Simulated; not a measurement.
# Formation energy of V_Zr–V_O in ZrO₂

A pair of a Zr vacancy and an O vacancy (V_Zr–V_O) in ZrO₂ (Pca2₁), in a supercell of 96 atoms, by PBEsol. Formation energies are given under Zr-rich conditions. The solid line is the lowest formation energy, dotted lines continue each charge state, and the slope is the charge.

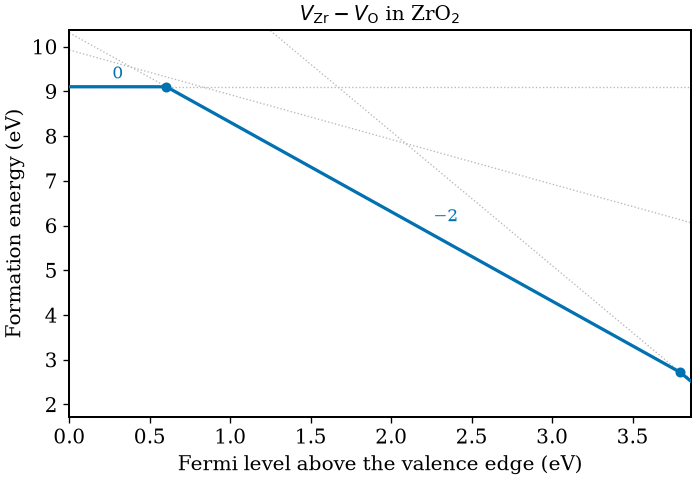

**Which charge state is the lowest with the Fermi level 2.3 eV above the valence edge, and what does the defect cost there?** −2, at 5.71 eV.

**Where is the level ε(0/−2)?** 0.60 eV above the valence edge, which is 3.26 eV below the conduction edge.

**Does it act as a donor or an acceptor when the Fermi level is in the middle of the gap?** As an acceptor: it is negatively charged.

Levels within about 0.2 eV of a band edge can't be told from shallow ones in a cell of 96 atoms. Charge states from +1 to −3 were run. In charge state +1 carriers would sit in a band of the host, so it is left out. Charged states carry corrections for the periodic images and the potential's zero, of up to 1.98 eV. The gap of 3.86 eV is that of PBEsol, which is as a rule too small; with a hybrid functional levels can move by an eV or more too. The host's structure is taken as given; whether ZrO₂ has it at room conditions isn't tested. Compounds other than the host aren't considered in these limits.

Values given without a source come from calculations.

Wall times in the study that this comes from, which may hold more runs than are used here, all on 4 threads of Arm Neoverse V2, shared host:

| run | level | formula | atoms | charge | k-mesh | cutoff | runs | wall time |
| --- | --- | --- | --- | --- | --- | --- | --- | --- |
| relaxation of atoms | PBEsol, spin-polarised | Zr31O63 | 94 | -3 to +1 | 1×1×1 | 420 eV | 5 | 5.4 to 17 min each |
| relaxation of atoms | PBEsol | Zr31O63 | 94 | -2 to 0 | 1×1×1 | 420 eV | 2 | 3.3 to 8.8 min each |
| relaxation of atoms | PBEsol | ZrO2 | 24 | 0 | 2×1×2 | 420 eV | 1 | 9.4 s |
| SCF and bands | PBEsol | ZrO2 | 12 | 0 | 5×6×6 | 420 eV | 2 | 56 to 69 s each |
| SCF and fields at the nuclei, from a saved state | PBEsol, spin-polarised | Zr31O63 | 94 | -3 to +1 | 2×2×2 | 420 eV | 5 | 5.3 to 7.6 min each |
| SCF, from a saved state | PBEsol | Zr31O63 | 94 | -2 to 0 | 2×2×2 | 420 eV | 7 | 3.1 to 5.7 min each |
| SCF | PBEsol | ZrO2 | 24 | 0 | 4×2×4 | 420 eV | 1 | 11 s |
| place-levels (post-processing) | PBEsol | Zr31O63 | 94 | 0 | – | – | 1 | 0.77 s |

Each time is that of one step. Some steps read the files of earlier runs, which need not all be listed here.
